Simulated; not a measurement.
# Phonons of BaZn

BaZn (space group Pm3̄m, No. 221); a = 3.922 Å. The phonons were computed with LDA by density-functional perturbation theory on 3 × 3 × 3 wavevectors (a plane-wave cutoff of 420 eV and 12 × 12 × 12 k-points), at the computed lattice constants. The density of states beside it is slightly smoothed.

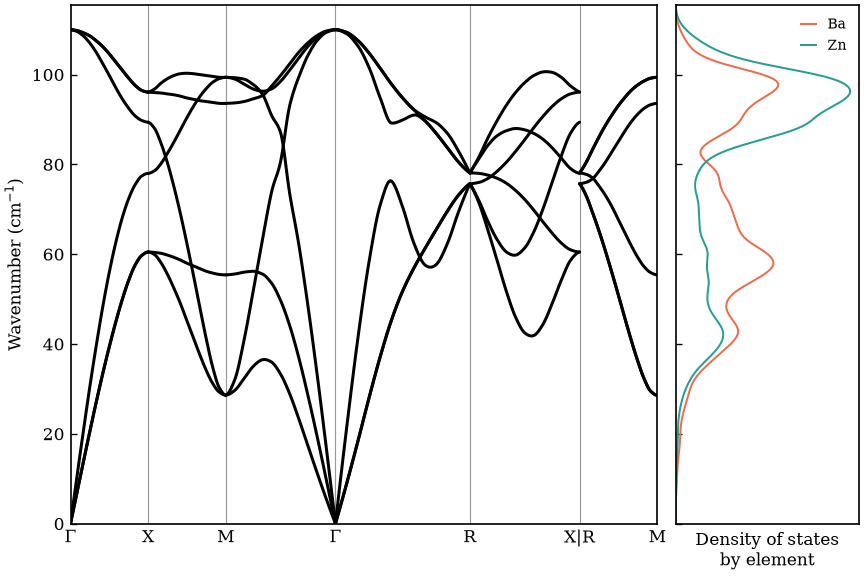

Six branches are drawn, three for each of the two atoms of the primitive cell. The density of states peaks near 97.0 cm⁻¹; half of all modes lie below 81.0 cm⁻¹. The slopes of the acoustic branches next to Γ give speeds of sound towards X of 1.9 km/s for the two transverse waves and 3.0 km/s for the longitudinal one. Along Γ–X, for example, the two lowest branches coincide: they are the transverse acoustic pair, which reaches 60.5 cm⁻¹ at X. With these modes the heat capacity at 300 K is 99 % of the Dulong–Petit value. The zero-point energy comes to 13.8 meV per atom.

The structure is taken as given: this run doesn't tell whether it is the form that the compound takes at room conditions.

Run time: 2 min on 2 threads of AMD EPYC 9R45 (Zen 5), shared host (DFPT phonons, LDA, BaZn, 2 atoms, k-mesh 12×12×12, cutoff 420 eV, q-mesh 3×3×3).
